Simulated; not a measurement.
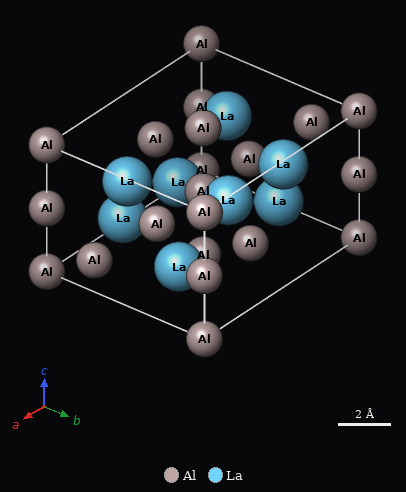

The structure as given in the input (spheres-only view of the cell 2 times as large as that of the calculation, set on its symmetry axes, seen at an oblique angle). An atom can appear more than once, as a periodic image.

Run report: LaAl, geometry relaxation (part 1 of 2)

The run: geometry relaxation of LaAl (Cmcm, 8 atoms in the cell). Method and program: DFT, PBEsol, plane waves, PAW, no spin polarisation.

The structure derives from a Materials Project entry.

**The input**
```yaml
crystal:
  lattice:
    - [4.75145416, -3.91025706, 0.0]
    - [4.75145416, 3.91025706, 0.0]
    - [0.0, 0.0, 5.76135591]
  atoms:
    - { symbol: Al, position: [0.30168475, 0.69831525, 0.75] }
    - { symbol: Al, position: [0.69831525, 0.30168475, 0.25] }
    - { symbol: Al, position: [0.0, 0.0, 0.5] }
    - { symbol: Al, position: [0.0, 0.0, 0.0] }
    - { symbol: La, position: [0.48689909, 0.15832602, 0.75] }
    - { symbol: La, position: [0.51310091, 0.84167398, 0.25] }
    - { symbol: La, position: [0.84167398, 0.51310091, 0.75] }
    - { symbol: La, position: [0.15832602, 0.48689909, 0.25] }
basis:
  ecutwfc: 420
kpoints:
  mp_grid: { grid: [6, 6, 6] }
hamiltonian:
  xc: pbesol
scf:
  occupations: { method: gaussian, width: 0.05 }
  convergence: { dr2_threshold: 1.0e-09 }
output:
  forces: true
  eigenvalues: true
  stress: true
relax:
  adjacent_minimum: "off"
  f_tol: 0.005
  max_steps: 80
  cell: { stress_tol: 0.05 }
```

Launched with:
```bash
dft run input.yaml --threads 8 --pin off --max-ram 14336MiB --backend cpu --events-out ev --progress --plain --runs-dir out
```

**What the program printed**
```
Warning: relax.cell: scf.convergence.dr2_threshold = 1e-9 eV is looser than the 8e-10 eV advised for a relaxation that steers and ends on the stress (1e-10 eV for each atom of the cell: 8). What an SCF threshold leaves in a stress goes as its square root, and in the free energy as the threshold itself, and one threshold admits the most on a small cell: of the crystals measured, under no hybrid functional and no lock of the moments, on runs that ended without the residual-converged pass, on stresses that held no estimate of that error, the worst erred by over 100 MPa in a component at 1e-7 eV an atom and by under 5 at 1e-10. Set scf.convergence.dr2_threshold to 8e-10 eV or tighter. The threshold is an SCF's pass mark: one that does not reach it within its budget of iterations ends unconverged, or closes short of it on a stop that the run arms, and scf.convergence.dr2_threshold's page says what that costs each kind of run
Engine: dft, x86_64-unknown-linux-gnu
Pseudopotentials: kind: paw
Pseudopotential: Al, paw, valence charge 3, recommended cutoff 420 eV (normal), Al.paw
Pseudopotential: La, paw, valence charge 11, recommended cutoff 420 eV (normal), La.paw
Functional definition: PBEsol
  exchange = pbesol_x
  correlation = pbesol_c
Crystal: 8 atoms, lattice volume = 214.085 Å³
Basis set: ecut = 420 eV, 4209 PW (Γ), exchange–correlation on 90×90×80 points (8 copies of the dense FFT grid, shifted against one another)
Bands: 36, of which v1, the nominal top of the filled ones, is band 28 counted from 1 (27 counted from 0)
Symmetry: 8 space group operations
Space group: Cmcm (ITA 63), of the structure as read, at distance tolerance 6.0e-5 Å
k-points: 52 of 216
Non-local potential: Al, projectors of the file, l = 0: 2, l = 1: 2, l = 2: 1
Non-local potential: La, projectors of the file, l = 0: 3, l = 1: 2, l = 2: 2, l = 3: 3
PAW form: soft (Blöchl's): semilocal exchange-correlation on the pseudo side does not see the compensation charge
PAW frozen core: Al, regenerated for the run's functional, and the local potential with it (the file was generated under x = pbe(κ = 0.804, μ = 0.2195149727645171), c = pbe(β = 0.06672455060314922))
PAW frozen core: La, regenerated for the run's functional, and the local potential with it (the file was generated under x = pbe(κ = 0.804, μ = 0.2195149727645171), c = pbe(β = 0.06672455060314922))
PAW one-centre angular grid: Al, 110 points (default); XC on 64 Gauss nodes
PAW one-centre angular grid: La, 590 points (default); XC on 64 Gauss nodes
Initial density: superposition of atomic densities (neutral atoms: chi_scale 0, normalization atom), corrected by the library's trained network
Initial wavefunctions: pseudopotential atomic-orbital guess
Functional: x = pbesol(κ = 0.804, μ = 0.12345679012345678), c = pbesol(β = 0.046)
SCF iter   1: F=—  HF=-26746.463547 eV  |F-HF|=—  |Δ(HF+E_count)|=         —  Δρ=2.70e-3  dr2=1.23e-2  ethr=1.77e-3  ⟨swp⟩=7.2  Hψ=10045  notcnv=0
preconditioner: auto → Resta (q_TF=auto, 2.182 Å⁻¹)  ε∞=3.9  [insulator: Δε(μ)=0.074 eV  Ē_g=10.287 eV  σ=0.050 eV  W_gap=0.70  n_scr=36 (ndim 8)  ℏωp=17.6 eV  f_vac=0.000  D(μ)=1.11/eV (n_scr^D=0)  ε∞_Penn≈3.9]
SCF iter   2: F=—  HF=-26746.458280 eV  |F-HF|=—  |Δ(HF+E_count)|=   5.27e-3  Δρ=1.48e-3  dr2=3.60e-3  ethr=2.20e-5  ⟨swp⟩=2.0  Hψ=3369  notcnv=0  defer=53
SCF iter   3: F=—  HF=-26746.458370 eV  |F-HF|=—  |Δ(HF+E_count)|=   9.01e-5  Δρ=2.09e-4  dr2=1.99e-4  ethr=6.42e-6  ⟨swp⟩=2.0  Hψ=2447  notcnv=0  defer=53
SCF iter   4: F=—  HF=-26746.458344 eV  |F-HF|=—  |Δ(HF+E_count)|=   2.59e-5  Δρ=6.95e-5  dr2=8.24e-6  ethr=3.55e-7  ⟨swp⟩=2.0  Hψ=2319  notcnv=0  defer=53
SCF iter   5: F=—  HF=-26746.458318 eV  |F-HF|=—  |Δ(HF+E_count)|=   2.55e-5  Δρ=1.58e-5  dr2=6.56e-7  ethr=1.47e-8  ⟨swp⟩=2.5  Hψ=2766  notcnv=0  defer=53
SCF iter   6: F=—  HF=-26746.458265 eV  |F-HF|=—  |Δ(HF+E_count)|=   5.37e-5  Δρ=3.23e-6  dr2=3.24e-8  ethr=1.17e-9  ⟨swp⟩=2.0  Hψ=2401  notcnv=0  defer=53
SCF iter   7: F=—  HF=-26746.458265 eV  |F-HF|=—  |Δ(HF+E_count)|=   3.27e-9  Δρ=8.25e-7  dr2=1.42e-9  ethr=5.78e-11  ⟨swp⟩=2.0  Hψ=3014  notcnv=0  defer=53
SCF iter   8: F=-26746.458265 eV  HF=-26746.458265 eV  |F-HF|=2.55e-11  |Δ(HF+E_count)|=  1.24e-10  Δρ=1.41e-7  dr2=6.79e-11  ethr=1.79e-12  ⟨swp⟩=12.1  Hψ=8442  notcnv=0
SCF 1 converged in 8 iterations: F = -26746.458265 eV  dr2 = 6.79e-11
  greatest PAW one-centre occupation: 0.973 electrons in one spin orbital (limit 2), on the La atom at site 7 (counted from 0), in its partial waves of l = 0
relax step   1: F+E_penalty+E_count = -26746.45826456 eV  Δ(F+E_penalty+E_count) = +0.000e0 eV  max|allowed force component| = 9.232e-2 eV/Å  Δτ_max = 0.0000 Å  P = -2.565 GPa  Ω = 214.085 Å³  (8 SCF iters, accepted)
Crystal: 8 atoms, lattice volume = 199.820 Å³
Basis set: ecut = 420 eV, 3897 PW (Γ), exchange–correlation on 90×90×80 points (8 copies of the dense FFT grid, shifted against one another)
Initial density: handed on by an earlier stage of this run
Initial wavefunctions: those handed on with the density
iter 1 solved again at ethr=4.36e-5 eV; its pass at ethr=3.10e-3 eV (dr2=2.44e-2 eV) is discarded
SCF iter   1: F=—  HF=-26746.535631 eV  |F-HF|=—  |Δ(HF+E_count)|=         —  Δρ=2.69e-3  dr2=2.54e-2  ethr=4.36e-5  ⟨swp⟩=1.9  Hψ=12249  notcnv=0
preconditioner: auto → Kerker (q_TF=auto, 2.207 Å⁻¹)  [metal: Δε(μ)=0.024 eV  Ē_g=10.318 eV  σ=0.050 eV  W_gap=0.27  n_scr=34 (ndim 8)  ℏωp=18.2 eV  f_vac=0.000  D(μ)=2.64/eV (n_scr^D=16)]
SCF iter   2: F=—  HF=-26746.529798 eV  |F-HF|=—  |Δ(HF+E_count)|=   5.83e-3  Δρ=1.56e-3  dr2=1.00e-2  ethr=4.36e-5  ⟨swp⟩=2.9  Hψ=2410  notcnv=0
SCF iter   3: F=—  HF=-26746.526524 eV  |F-HF|=—  |Δ(HF+E_count)|=   3.27e-3  Δρ=2.29e-4  dr2=8.68e-5  ethr=1.78e-5  ⟨swp⟩=3.1  Hψ=3167  notcnv=0
SCF iter   4: F=—  HF=-26746.526520 eV  |F-HF|=—  |Δ(HF+E_count)|=   4.25e-6  Δρ=4.65e-5  dr2=7.50e-6  ethr=1.55e-7  ⟨swp⟩=2.7  Hψ=3148  notcnv=0
SCF iter   5: F=—  HF=-26746.526519 eV  |F-HF|=—  |Δ(HF+E_count)|=   1.09e-6  Δρ=9.22e-6  dr2=2.08e-7  ethr=1.34e-8  ⟨swp⟩=2.0  Hψ=2511  notcnv=0
SCF iter   6: F=—  HF=-26746.526470 eV  |F-HF|=—  |Δ(HF+E_count)|=   4.94e-5  Δρ=1.56e-6  dr2=9.78e-9  ethr=3.72e-10  ⟨swp⟩=2.5  Hψ=3317  notcnv=0
SCF iter   7: F=-26746.526470 eV  HF=-26746.526470 eV  |F-HF|=1.24e-10  |Δ(HF+E_count)|=   1.62e-9  Δρ=3.36e-7  dr2=2.67e-10  ethr=1.79e-12  ⟨swp⟩=8.1  Hψ=9304  notcnv=0
SCF 2 converged in 7 iterations: F = -26746.526470 eV  dr2 = 2.67e-10
  greatest PAW one-centre occupation: 0.972 electrons in one spin orbital (limit 2), on the La atom at site 7 (counted from 0), in its partial waves of l = 0
relax step   2: F+E_penalty+E_count = -26746.52646965 eV  Δ(F+E_penalty+E_count) = -6.821e-2 eV  max|allowed force component| = 1.645e-1 eV/Å  Δτ_max = 0.0580 Å  P = +1.178 GPa  Ω = 199.820 Å³  energy of the carried Pulay correction = +1.749e-3 eV  (7 SCF iters, accepted)
Crystal: 8 atoms, lattice volume = 203.949 Å³
Basis set: ecut = 420 eV, 3985 PW (Γ), exchange–correlation on 90×90×80 points (8 copies of the dense FFT grid, shifted against one another)
iter 1 solved again at ethr=1.40e-5 eV; its pass at ethr=3.10e-3 eV (dr2=7.87e-3 eV) is discarded
SCF iter   1: F=—  HF=-26746.551873 eV  |F-HF|=—  |Δ(HF+E_count)|=         —  Δρ=1.16e-3  dr2=8.53e-3  ethr=1.40e-5  ⟨swp⟩=1.8  Hψ=11605  notcnv=0
preconditioner: auto → Kerker (q_TF=auto, 2.200 Å⁻¹)  [metal: Δε(μ)=0.025 eV  Ē_g=10.313 eV  σ=0.050 eV  W_gap=0.28  n_scr=34 (ndim 8)  ℏωp=18.0 eV  f_vac=0.000  D(μ)=2.46/eV (n_scr^D=8)]
SCF iter   2: F=—  HF=-26746.550391 eV  |F-HF|=—  |Δ(HF+E_count)|=   1.48e-3  Δρ=6.97e-4  dr2=3.41e-3  ethr=1.40e-5  ⟨swp⟩=1.0  Hψ=1872  notcnv=0
SCF iter   3: F=—  HF=-26746.549547 eV  |F-HF|=—  |Δ(HF+E_count)|=   8.44e-4  Δρ=1.10e-4  dr2=1.94e-5  ethr=6.08e-6  ⟨swp⟩=2.0  Hψ=2457  notcnv=0
SCF iter   4: F=—  HF=-26746.549543 eV  |F-HF|=—  |Δ(HF+E_count)|=   4.06e-6  Δρ=2.61e-5  dr2=2.86e-6  ethr=3.47e-8  ⟨swp⟩=2.0  Hψ=3342  notcnv=0
SCF iter   5: F=—  HF=-26746.549492 eV  |F-HF|=—  |Δ(HF+E_count)|=   5.09e-5  Δρ=6.83e-6  dr2=1.17e-7  ethr=5.11e-9  ⟨swp⟩=2.0  Hψ=2382  notcnv=0
SCF iter   6: F=—  HF=-26746.549492 eV  |F-HF|=—  |Δ(HF+E_count)|=   1.32e-8  Δρ=1.62e-6  dr2=6.14e-9  ethr=2.09e-10  ⟨swp⟩=2.8  Hψ=3235  notcnv=0
SCF iter   7: F=-26746.549492 eV  HF=-26746.549492 eV  |F-HF|=1.53e-10  |Δ(HF+E_count)|=  3.17e-10  Δρ=3.94e-7  dr2=4.02e-10  ethr=1.79e-12  ⟨swp⟩=9.2  Hψ=9432  notcnv=0
SCF 3 converged in 7 iterations: F = -26746.549492 eV  dr2 = 4.02e-10
  greatest PAW one-centre occupation: 0.972 electrons in one spin orbital (limit 2), on the La atom at site 5 (counted from 0), in its partial waves of l = 0
relax step   3: F+E_penalty+E_count = -26746.54949222 eV  Δ(F+E_penalty+E_count) = -2.302e-2 eV  max|allowed force component| = 1.385e-2 eV/Å  Δτ_max = 0.0245 Å  P = -0.079 GPa  Ω = 203.949 Å³  energy of the carried Pulay correction = +1.230e-3 eV  (7 SCF iters, accepted)
Crystal: 8 atoms, lattice volume = 203.799 Å³
Basis set: ecut = 420 eV, 3969 PW (Γ), exchange–correlation on 90×90×80 points (8 copies of the dense FFT grid, shifted against one another)
iter 1 solved again at ethr=4.03e-7 eV; its pass at ethr=3.10e-3 eV (dr2=2.26e-4 eV) is discarded
SCF iter   1: F=—  HF=-26746.549848 eV  |F-HF|=—  |Δ(HF+E_count)|=         —  Δρ=2.60e-4  dr2=2.31e-4  ethr=4.03e-7  ⟨swp⟩=2.6  Hψ=10068  notcnv=0
preconditioner: auto → Kerker (q_TF=auto, 2.200 Å⁻¹)  [metal: Δε(μ)=0.014 eV  Ē_g=10.314 eV  σ=0.050 eV  W_gap=0.15  n_scr=34 (ndim 8)  ℏωp=18.0 eV  f_vac=0.000  D(μ)=2.43/eV (n_scr^D=8)]
SCF iter   2: F=—  HF=-26746.549797 eV  |F-HF|=—  |Δ(HF+E_count)|=   5.05e-5  Δρ=1.51e-4  dr2=9.28e-5  ethr=4.03e-7  ⟨swp⟩=1.0  Hψ=1872  notcnv=0
SCF iter   3: F=—  HF=-26746.549759 eV  |F-HF|=—  |Δ(HF+E_count)|=   3.76e-5  Δρ=1.94e-5  dr2=6.47e-7  ethr=1.66e-7  ⟨swp⟩=2.0  Hψ=2488  notcnv=0
SCF iter   4: F=—  HF=-26746.549710 eV  |F-HF|=—  |Δ(HF+E_count)|=   4.99e-5  Δρ=3.41e-6  dr2=3.30e-8  ethr=1.16e-9  ⟨swp⟩=2.1  Hψ=3262  notcnv=0
SCF iter   5: F=—  HF=-26746.549710 eV  |F-HF|=—  |Δ(HF+E_count)|=   3.36e-9  Δρ=6.70e-7  dr2=1.35e-9  ethr=5.89e-11  ⟨swp⟩=2.0  Hψ=2944  notcnv=0
SCF iter   6: F=-26746.549710 eV  HF=-26746.549710 eV  |F-HF|=4.37e-11  |Δ(HF+E_count)|=  2.18e-10  Δρ=1.57e-7  dr2=7.25e-11  ethr=1.79e-12  ⟨swp⟩=7.4  Hψ=8432  notcnv=0
SCF 4 converged in 6 iterations: F = -26746.549710 eV  dr2 = 7.25e-11
relax step   4: F+E_penalty+E_count = -26746.54970956 eV  Δ(F+E_penalty+E_count) = -2.173e-4 eV  max|allowed force component| = 6.335e-3 eV/Å  Δτ_max = 0.0050 Å  P = -0.045 GPa  Ω = 203.799 Å³  energy of the carried Pulay correction = +1.249e-3 eV  (6 SCF iters, accepted)
Crystal: 8 atoms, lattice volume = 203.610 Å³
Basis set: ecut = 420 eV, 3961 PW (Γ), exchange–correlation on 90×90×80 points (8 copies of the dense FFT grid, shifted against one another)
iter 1 solved again at ethr=2.31e-7 eV; its pass at ethr=3.10e-3 eV (dr2=1.30e-4 eV) is discarded
SCF iter   1: F=—  HF=-26746.549886 eV  |F-HF|=—  |Δ(HF+E_count)|=         —  Δρ=1.73e-4  dr2=1.52e-4  ethr=2.31e-7  ⟨swp⟩=3.4  Hψ=11534  notcnv=0
preconditioner: auto → Kerker (q_TF=auto, 2.200 Å⁻¹)  [metal: Δε(μ)=0.009 eV  Ē_g=10.314 eV  σ=0.050 eV  W_gap=0.11  n_scr=34 (ndim 8)  ℏωp=18.0 eV  f_vac=0.000  D(μ)=2.50/eV (n_scr^D=8)]
SCF iter   2: F=—  HF=-26746.549855 eV  |F-HF|=—  |Δ(HF+E_count)|=   3.04e-5  Δρ=1.01e-4  dr2=5.50e-5  ethr=2.31e-7  ⟨swp⟩=1.0  Hψ=1872  notcnv=0
SCF iter   3: F=—  HF=-26746.549839 eV  |F-HF|=—  |Δ(HF+E_count)|=   1.64e-5  Δρ=1.14e-5  dr2=2.16e-7  ethr=9.82e-8  ⟨swp⟩=2.6  Hψ=2958  notcnv=0
SCF iter   4: F=—  HF=-26746.549787 eV  |F-HF|=—  |Δ(HF+E_count)|=   5.18e-5  Δρ=1.96e-6  dr2=1.14e-8  ethr=3.86e-10  ⟨swp⟩=2.5  Hψ=3261  notcnv=0
SCF iter   5: F=-26746.549787 eV  HF=-26746.549787 eV  |F-HF|=4.37e-11  |Δ(HF+E_count)|=  6.84e-10  Δρ=3.89e-7  dr2=2.78e-10  ethr=1.79e-12  ⟨swp⟩=7.9  Hψ=9970  notcnv=0
SCF 5 converged in 5 iterations: F = -26746.549787 eV  dr2 = 2.78e-10
relax step   5: F+E_penalty+E_count = -26746.54978724 eV  Δ(F+E_penalty+E_count) = -7.768e-5 eV  max|allowed force component| = 4.016e-3 eV/Å  Δτ_max = 0.0023 Å  P = -0.006 GPa  Ω = 203.610 Å³  energy of the carried Pulay correction = +1.272e-3 eV  (5 SCF iters, accepted)
Initial wavefunctions: pseudopotential atomic-orbital guess (no wavefunctions were taken with the density)
iter 1 solved again at ethr=2.08e-7 eV; its pass at ethr=3.10e-3 eV (dr2=1.17e-4 eV) is discarded
SCF iter   1: F=—  HF=-26746.548877 eV  |F-HF|=—  |Δ(HF+E_count)|=         —  Δρ=2.02e-5  dr2=1.07e-7  ethr=2.08e-7  ⟨swp⟩=3.5  Hψ=15788  notcnv=0
preconditioner: auto → Kerker (q_TF=auto, 2.200 Å⁻¹)  [metal: Δε(μ)=0.009 eV  Ē_g=10.314 eV  σ=0.050 eV  W_gap=0.10  n_scr=34 (ndim 8)  ℏωp=18.0 eV  f_vac=0.000  D(μ)=2.51/eV (n_scr^D=8)]
SCF iter   2: F=—  HF=-26746.548807 eV  |F-HF|=—  |Δ(HF+E_count)|=   6.94e-5  Δρ=1.06e-5  dr2=2.51e-8  ethr=1.91e-10  ⟨swp⟩=2.3  Hψ=3358  notcnv=0
SCF iter   3: F=—  HF=-26746.548807 eV  |F-HF|=—  |Δ(HF+E_count)|=   9.35e-8  Δρ=9.69e-7  dr2=1.07e-9  ethr=4.48e-11  ⟨swp⟩=2.0  Hψ=2493  notcnv=0
SCF iter   4: F=-26746.548807 eV  HF=-26746.548807 eV  |F-HF|=2.55e-11  |Δ(HF+E_count)|=  3.31e-10  Δρ=9.99e-8  dr2=5.87e-11  ethr=1.79e-12  ⟨swp⟩=8.2  Hψ=7752  notcnv=0
SCF 6 converged in 4 iterations: F = -26746.548807 eV  dr2 = 5.87e-11
relax step   6: F+E_penalty+E_count = -26746.54880725 eV  Δ(F+E_penalty+E_count) = +9.800e-4 eV  max|allowed force component| = 3.963e-3 eV/Å  Δτ_max = 0.0000 Å  P = -0.015 GPa  Ω = 203.610 Å³  stress off target by 5.09e-2 GPa  SCF on the basis re-selected at this cell (its energy is not comparable with the rows above)  (4 SCF iters)
basis re-selected at this cell: Δ(F+E_penalty+E_count) = +9.800e-4 eV, ΔP = -0.009 GPa vs the last step (what re-selecting the basis moved, of the pressure what is left beyond the Pulay correction that the steps carried, after the strain that the cell walked since its last selection, with what the two solves' SCF thresholds leave and, on support functions, any second-order correction that the steps lacked; it is no measure of the basis error at this ecutwfc). This SCF's stress stands 5.09e-2 GPa from its target on what of the cell is left free (relax.cell.stress_tol is 5.00e-2 GPa) and its largest allowed force component is 3.96e-3 eV/Å (relax.f_tol is 5.00e-3 eV/Å): not within both, so this SCF does not close the relaxation
Crystal: 8 atoms, lattice volume = 203.570 Å³
iter 1 solved again at ethr=4.81e-8 eV; its pass at ethr=3.10e-3 eV (dr2=2.70e-5 eV) is discarded
SCF iter   1: F=—  HF=-26746.548918 eV  |F-HF|=—  |Δ(HF+E_count)|=         —  Δρ=7.77e-5  dr2=3.26e-5  ethr=4.81e-8  ⟨swp⟩=3.2  Hψ=11370  notcnv=0
preconditioner: auto → Kerker (q_TF=auto, 2.200 Å⁻¹)  [metal: Δε(μ)=0.007 eV  Ē_g=10.314 eV  σ=0.050 eV  W_gap=0.08  n_scr=34 (ndim 8)  ℏωp=18.0 eV  f_vac=0.000  D(μ)=2.50/eV (n_scr^D=8)]
SCF iter   2: F=—  HF=-26746.548909 eV  |F-HF|=—  |Δ(HF+E_count)|=   8.76e-6  Δρ=4.50e-5  dr2=1.15e-5  ethr=4.81e-8  ⟨swp⟩=1.1  Hψ=1875  notcnv=0
SCF iter   3: F=—  HF=-26746.548903 eV  |F-HF|=—  |Δ(HF+E_count)|=   5.48e-6  Δρ=5.45e-6  dr2=6.89e-8  ethr=2.05e-8  ⟨swp⟩=2.8  Hψ=3180  notcnv=0
SCF iter   4: F=—  HF=-26746.548837 eV  |F-HF|=—  |Δ(HF+E_count)|=   6.65e-5  Δρ=9.43e-7  dr2=1.63e-9  ethr=1.23e-10  ⟨swp⟩=2.4  Hψ=3340  notcnv=0
SCF iter   5: F=-26746.548837 eV  HF=-26746.548837 eV  |F-HF|=1.82e-11  |Δ(HF+E_count)|=  2.36e-10  Δρ=1.83e-7  dr2=7.20e-11  ethr=1.79e-12  ⟨swp⟩=5.8  Hψ=7751  notcnv=0
SCF 7 converged in 5 iterations: F = -26746.548837 eV  dr2 = 7.20e-11
relax step   7: F+E_penalty+E_count = -26746.54883695 eV  Δ(F+E_penalty+E_count) = -2.971e-5 eV  max|allowed force component| = 1.905e-4 eV/Å  Δτ_max = 0.0009 Å  P = +0.000 GPa  Ω = 203.570 Å³  energy of the carried Pulay correction = +4.801e-6 eV  (5 SCF iters, accepted)
iter 1 solved again at ethr=1.98e-7 eV; its pass at ethr=3.10e-3 eV (dr2=1.11e-4 eV) is discarded
SCF iter   1: F=—  HF=-26746.548902 eV  |F-HF|=—  |Δ(HF+E_count)|=         —  Δρ=8.53e-7  dr2=9.57e-10  ethr=1.98e-7  ⟨swp⟩=3.5  Hψ=15797  notcnv=0
eigensolver tolerance schedule: the retry pair's looser diagonalisation over-reported the residual by 115881.13 of it (diagonalisation noise at an unbounded share of the residual, at the tolerance the schedule requests for it); recorded, not acted on — ethr = c·dr2/N_el stays at c = 1.0e-1
preconditioner: auto → Kerker (q_TF=auto, 2.200 Å⁻¹)  [metal: Δε(μ)=0.008 eV  Ē_g=10.314 eV  σ=0.050 eV  W_gap=0.09  n_scr=34 (ndim 8)  ℏωp=18.0 eV  f_vac=0.000  D(μ)=2.50/eV (n_scr^D=8)]
SCF iter   2: F=—  HF=-26746.548832 eV  |F-HF|=—  |Δ(HF+E_count)|=   6.93e-5  Δρ=4.10e-7  dr2=2.15e-10  ethr=1.71e-12  ⟨swp⟩=12.8  Hψ=11540  notcnv=0
SCF iter   3: F=-26746.548832 eV  HF=-26746.548832 eV  |F-HF|=1.09e-11  |Δ(HF+E_count)|=  2.91e-11  Δρ=2.96e-7  dr2=1.18e-10  ethr=1.00e-12  ⟨swp⟩=2.0  Hψ=4571  notcnv=0
SCF 8 converged in 3 iterations: F = -26746.548832 eV  dr2 = 1.18e-10
relax step   8: F+E_penalty+E_count = -26746.54883245 eV  Δ(F+E_penalty+E_count) = +4.500e-6 eV  max|allowed force component| = 1.895e-4 eV/Å  Δτ_max = 0.0000 Å  P = +0.000 GPa  Ω = 203.570 Å³  stress off target by 2.79e-3 GPa  SCF on the basis re-selected at this cell (its energy is not comparable with the rows above)  (3 SCF iters)
```

The run behind this (8 atoms in its input) took 41 s of wall time on 8 threads of Intel Xeon Platinum 8259CL (Skylake/Cascade Lake), with a peak memory of 1.1 GiB. The host was shared, and the program was a development build.
